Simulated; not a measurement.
# NH₃ (triplet): correlated methods under varied settings at distance H1–H2 along a hydrogen transfer = 0.745 Å

What do other methods and options give for NH₃ (triplet) at this geometry, and how long do they take?

Method: the settings change from run to run; program: unnamed code, Gaussian basis.

6 further runs of the same task are left out: 6 that didn't finish.

### 1 The geometry

The geometry derives from fragments relaxed apart (PBE0/def2-TZVP) and kept rigid, so it is no stationary point. A hydrogen atom is moved between rigid fragments.

4 atoms, charge 0, spin multiplicity 3.

Atoms are counted from 1 here; the program's logs count them from 0.

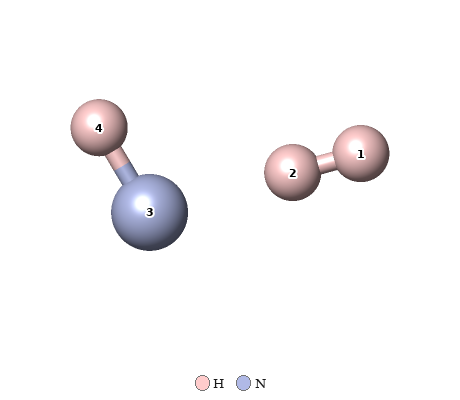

The structure; hydrogen pink, nitrogen light blue; atoms are numbered from 1 in the order of the file.

### 2 MP2 on UHF/6-31++G**

File in.yaml:

```yaml
crystal:
  periodic: [false, false, false]
  atoms:
    - {symbol: H, position_ang: [-2.097468, 0.059434, 0.000000]}
    - {symbol: H, position_ang: [-1.352468, 0.059434, 0.000000]}
    - {symbol: N, position_ang: [0.213532, 0.059434, 0.000000]}
    - {symbol: H, position_ang: [0.482614, -0.944792, 0.000000]}
basis:
  gaussian: {orbitals: "6-31++G**"}
magnetization: {spin_polarized: true, initial_magnetization: 2}
correlation: {method: mp2, electrons: outside_noble_gas}
output: {forces: true}
```

On the command line:

```
$ dft run in.yaml --threads 1 --pin off --events-out ev --progress --plain --max-ram 2393MiB
```

The program printed:

```text
Functional definition: HF
  name "HF"
  cite "Fock, Z. Phys. 61, 126 (1930) doi:10.1007/BF01340294"
  parent pbe
  exchange = exact_x
  correlation = 0
347 factors; integrals over basis functions are off by at most 1.3e-3 eV
mean field evaluation 1: about -1524.8466 eV, gradient 1.0e1 eV
mean field evaluation 2: about -1524.8462 eV, gradient 1.0e1 eV
mean field evaluation 4: about -1525.7286 eV, gradient 1.4e0 eV
mean field evaluation 8: about -1525.7518 eV, gradient 5.1e-4 eV
mean field -1525.75177084 eV, -56.0703433866 hartree, gradient 3.2e-6 eV, S^2 2.020924; 0 other end points of the search recorded, 0 dependent functions left out
1 core orbitals not correlated: weight in the atoms' cores, before any rotation towards them, 1.000 or more for the frozen orbitals, at most 0.000 for the correlated occupied ones
reference -1525.75177084 eV, -56.0703433866 hartree; 5, 3 occupied and 31, 33 virtual orbitals, 347 factors
second order -3.80256668 eV of doubles, -0.00000000 eV of singles
the calculation of the forces begins
Total energy: -1529.55433751 eV, -56.2100851345 hartree
Atom 0 at    -2.097468     0.059434     0.000000 Å, force    -0.636607    -0.145217     0.000000 eV/Å
Atom 1 at    -1.352468     0.059434     0.000000 Å, force    -0.900391     0.131409    -0.000000 eV/Å
Atom 2 at     0.213532     0.059434     0.000000 Å, force     1.695190    -0.094158    -0.000000 eV/Å
Atom 3 at     0.482614    -0.944792     0.000000 Å, force    -0.158193     0.107965     0.000000 eV/Å
Dipole moment:     0.100718    -0.336617     0.000000 e Å
```

Run time: 0.21 s. Hardware: 1 thread of Arm Neoverse V2, shared host.

From the report: ⟨S²⟩ of the determinant 2.021 (pure triplet: 2.00).

### 3 HF/def2-mTZVP

Changes to in.yaml since step 2:

```diff
@@ -8,5 +8,5 @@
 basis:
-  gaussian: {orbitals: "6-31++G**"}
+  gaussian: {orbitals: def2-mTZVP}
 magnetization: {spin_polarized: true, initial_magnetization: 2}
-correlation: {method: mp2, electrons: outside_noble_gas}
-output: {forces: true}
+hamiltonian: {xc: hf}
+output: {orbitals: {seedname: orbitals}}
```

The command is unchanged.

The program printed:

```text
Functional definition: HF
  name "HF"
  cite "Fock, Z. Phys. 61, 126 (1930) doi:10.1007/BF01340294"
  parent pbe
  exchange = exact_x
  correlation = 0
264 factors; integrals over basis functions are off by at most 1.3e-3 eV
mean field evaluation 1: about -1525.1172 eV, gradient 1.0e1 eV
mean field evaluation 2: about -1525.1159 eV, gradient 1.0e1 eV
mean field evaluation 4: about -1526.0052 eV, gradient 1.4e0 eV
mean field evaluation 8: about -1526.0265 eV, gradient 1.3e-3 eV
mean field -1526.02649751 eV, -56.0804394054 hartree, gradient 2.3e-5 eV, S^2 2.022571; 0 other end points of the search recorded, 0 dependent functions left out
reference -1526.02649751 eV, -56.0804394054 hartree; 6, 4 occupied and 22, 24 virtual orbitals, 264 factors
Total energy: -1526.02649751 eV, -56.0804394054 hartree
```

Wall time 0.09 s (1 thread of Arm Neoverse V2, shared host).

From the report: ⟨S²⟩ of the determinant 2.023 (pure triplet: 2.00).

### 4 MRCISD+Q(relaxed)(6,5)/cc-pVDZ

Changes to in.yaml since step 3:

```diff
@@ -8,5 +8,4 @@
 basis:
-  gaussian: {orbitals: def2-mTZVP}
-magnetization: {spin_polarized: true, initial_magnetization: 2}
-hamiltonian: {xc: hf}
-output: {orbitals: {seedname: orbitals}}
+  gaussian: {orbitals: cc-pVDZ}
+magnetization: {spin_polarized: false, initial_magnetization: 2}
+correlation: {method: fic_mrcisd_q_relaxed, electrons: valence, active_space: {window: {electrons: 6, orbitals: 5}, states: [{multiplicity: 3, weights: [1, 1, 1, 1]}]}}
```

Same command.

The program printed:

```text
Functional definition: HF
  name "HF"
  cite "Fock, Z. Phys. 61, 126 (1930) doi:10.1007/BF01340294"
  parent pbe
  exchange = exact_x
  correlation = 0
490 factors; integrals over basis functions are off by at most 2.0e-7 eV
mean field evaluation 1: about -1524.6476 eV, gradient 1.0e1 eV
mean field evaluation 2: about -1524.6474 eV, gradient 1.0e1 eV
mean field evaluation 4: about -1525.5084 eV, gradient 1.1e0 eV
mean field evaluation 8: about -1525.5135 eV, gradient 1.4e-3 eV
mean field -1525.51352371 eV, -56.0615879661 hartree, gradient 2.7e-6 eV, S^2 2.000000; 0 other end points of the search recorded, 0 dependent functions left out
reference -1525.51352371 eV, -56.0615879661 hartree; 6, 4 occupied and 23, 25 virtual orbitals, 490 factors
state -1525.70299496 eV, -56.0685509062 hartree
state -1521.79955714 eV, -55.9251022121 hartree
state -1521.59552555 eV, -55.9176041897 hartree
state -1516.71874595 eV, -55.7383858446 hartree
contracted CI cycle   1: correlation 0.00000000 eV, 0.0000000000 hartree, residual 1.94e1 eV
contracted CI cycle   2: correlation -4.17853685 eV, -0.1535583968 hartree, residual 3.56e0 eV
contracted CI cycle   3: correlation -4.33902774 eV, -0.1594563285 hartree, residual 9.92e-1 eV
contracted CI cycle   4: correlation -4.35274930 eV, -0.1599605863 hartree, residual 2.62e-1 eV
contracted CI cycle   5: correlation -4.35386356 eV, -0.1600015346 hartree, residual 8.24e-2 eV
contracted CI cycle   6: correlation -4.35397646 eV, -0.1600056837 hartree, residual 2.76e-2 eV
contracted CI cycle   7: correlation -4.35399218 eV, -0.1600062615 hartree, residual 1.17e-2 eV
contracted CI cycle   8: correlation -4.35399456 eV, -0.1600063487 hartree, residual 4.37e-3 eV
contracted CI cycle   9: correlation -4.35399486 eV, -0.1600063598 hartree, residual 1.54e-3 eV
contracted CI cycle  10: correlation -4.35399490 eV, -0.1600063613 hartree, residual 5.59e-4 eV
state -1525.70299496 eV, -56.0685509062 hartree; corrected -1530.31784635 eV, -56.2381435667 hartree
contracted CI cycle   1: correlation 0.00000000 eV, 0.0000000000 hartree, residual 1.95e1 eV
contracted CI cycle   2: correlation -4.24438754 eV, -0.1559783652 hartree, residual 3.82e0 eV
contracted CI cycle   3: correlation -4.44777088 eV, -0.1634525649 hartree, residual 1.06e0 eV
contracted CI cycle   4: correlation -4.46456350 eV, -0.1640696823 hartree, residual 2.94e-1 eV
contracted CI cycle   5: correlation -4.46646571 eV, -0.1641395874 hartree, residual 1.28e-1 eV
contracted CI cycle   6: correlation -4.46683602 eV, -0.1641531960 hartree, residual 6.08e-2 eV
contracted CI cycle   7: correlation -4.46690428 eV, -0.1641557044 hartree, residual 2.38e-2 eV
contracted CI cycle   8: correlation -4.46691271 eV, -0.1641560145 hartree, residual 7.95e-3 eV
contracted CI cycle   9: correlation -4.46691370 eV, -0.1641560505 hartree, residual 2.49e-3 eV
contracted CI cycle  10: correlation -4.46691382 eV, -0.1641560551 hartree, residual 1.11e-3 eV
state -1521.79955714 eV, -55.9251022121 hartree; corrected -1526.55715941 eV, -56.0999408706 hartree
contracted CI cycle   1: correlation 0.00000000 eV, 0.0000000000 hartree, residual 1.94e1 eV
contracted CI cycle   2: correlation -4.20606312 eV, -0.1545699687 hartree, residual 3.39e0 eV
contracted CI cycle   3: correlation -4.36474069 eV, -0.1604012620 hartree, residual 1.19e0 eV
contracted CI cycle   4: correlation -4.38741441 eV, -0.1612345057 hartree, residual 4.61e-1 eV
contracted CI cycle   5: correlation -4.32101080 eV, -0.1587942181 hartree, residual 3.88e0 eV
contracted CI cycle   6: correlation -4.37667980 eV, -0.1608400159 hartree, residual 3.86e-1 eV
contracted CI cycle   7: correlation -4.38028704 eV, -0.1609725797 hartree, residual 1.97e-1 eV
contracted CI cycle   8: correlation -4.38109833 eV, -0.1610023941 hartree, residual 8.71e-2 eV
contracted CI cycle   9: correlation -4.38125558 eV, -0.1610081730 hartree, residual 3.68e-2 eV
contracted CI cycle  10: correlation -4.38128767 eV, -0.1610093520 hartree, residual 2.99e-2 eV
contracted CI cycle  11: correlation -4.38059885 eV, -0.1609840384 hartree, residual 8.85e-1 eV
contracted CI cycle  12: correlation -4.38127627 eV, -0.1610089331 hartree, residual 1.75e-2 eV
contracted CI cycle  13: correlation -4.38128035 eV, -0.1610090830 hartree, residual 5.72e-3 eV
contracted CI cycle  14: correlation -4.38128087 eV, -0.1610091023 hartree, residual 1.99e-3 eV
contracted CI cycle  15: correlation -4.38128093 eV, -0.1610091045 hartree, residual 6.94e-4 eV
state -1521.59552555 eV, -55.9176041897 hartree; corrected -1526.25922141 eV, -56.0889918512 hartree
contracted CI cycle   1: correlation 0.00000000 eV, 0.0000000000 hartree, residual 1.88e1 eV
contracted CI cycle   2: correlation -4.25382273 eV, -0.1563251018 hartree, residual 3.34e0 eV
contracted CI cycle   3: correlation -4.45239121 eV, -0.1636223592 hartree, residual 1.51e0 eV
contracted CI cycle   4: correlation -4.52139647 eV, -0.1661582555 hartree, residual 2.14e0 eV
contracted CI cycle   5: correlation -4.43538587 eV, -0.1629974241 hartree, residual 1.44e0 eV
contracted CI cycle   6: correlation -4.43414415 eV, -0.1629517918 hartree, residual 1.56e0 eV
contracted CI cycle   7: correlation -4.46462444 eV, -0.1640719218 hartree, residual 8.88e-1 eV
contracted CI cycle   8: correlation -4.47478026 eV, -0.1644451416 hartree, residual 3.50e-1 eV
contracted CI cycle   9: correlation -4.47768547 eV, -0.1645519061 hartree, residual 2.40e-1 eV
contracted CI cycle  10: correlation -4.47355961 eV, -0.1644002835 hartree, residual 7.18e-1 eV
contracted CI cycle  11: correlation -4.47669754 eV, -0.1645156003 hartree, residual 2.28e-1 eV
contracted CI cycle  12: correlation -4.48173859 eV, -0.1647008553 hartree, residual 1.18e0 eV
contracted CI cycle  13: correlation -4.47756763 eV, -0.1645475754 hartree, residual 1.20e-1 eV
contracted CI cycle  14: correlation -4.47794385 eV, -0.1645614013 hartree, residual 1.04e-1 eV
contracted CI cycle  15: correlation -4.47836111 eV, -0.1645767354 hartree, residual 1.02e-1 eV
contracted CI cycle  16: correlation -4.47788004 eV, -0.1645590562 hartree, residual 1.68e-1 eV
contracted CI cycle  17: correlation -4.47824518 eV, -0.1645724748 hartree, residual 1.24e-1 eV
contracted CI cycle  18: correlation -4.47825378 eV, -0.1645727909 hartree, residual 8.93e-2 eV
contracted CI cycle  19: correlation -4.47822473 eV, -0.1645717232 hartree, residual 2.92e-2 eV
contracted CI cycle  20: correlation -4.47823844 eV, -0.1645722272 hartree, residual 1.17e-2 eV
contracted CI cycle  21: correlation -4.47816504 eV, -0.1645695298 hartree, residual 2.60e-1 eV
contracted CI cycle  22: correlation -4.47823678 eV, -0.1645721661 hartree, residual 8.40e-3 eV
contracted CI cycle  23: correlation -4.47823884 eV, -0.1645722420 hartree, residual 7.82e-3 eV
contracted CI cycle  24: correlation -4.47823806 eV, -0.1645722132 hartree, residual 4.69e-3 eV
contracted CI cycle  25: correlation -4.47823831 eV, -0.1645722223 hartree, residual 2.62e-3 eV
contracted CI cycle  26: correlation -4.47823855 eV, -0.1645722314 hartree, residual 3.35e-3 eV
contracted CI cycle  27: correlation -4.47823830 eV, -0.1645722221 hartree, residual 2.49e-3 eV
contracted CI cycle  28: correlation -4.47823838 eV, -0.1645722250 hartree, residual 1.07e-3 eV
contracted CI cycle  29: correlation -4.47823839 eV, -0.1645722254 hartree, residual 4.97e-4 eV
state -1516.71874595 eV, -55.7383858446 hartree; corrected -1521.59598703 eV, -55.9176211486 hartree
Total energy: -1526.18255355 eV, -56.0861743593 hartree
```

Run time: 1.3 s. Hardware: 1 thread of Arm Neoverse V2, shared host.

From the report: 48 determinants; active occupations (of the averaged states) 1.99, 1.49, 1.25, 1.01, 0.26.

[end of part 1 of 2]
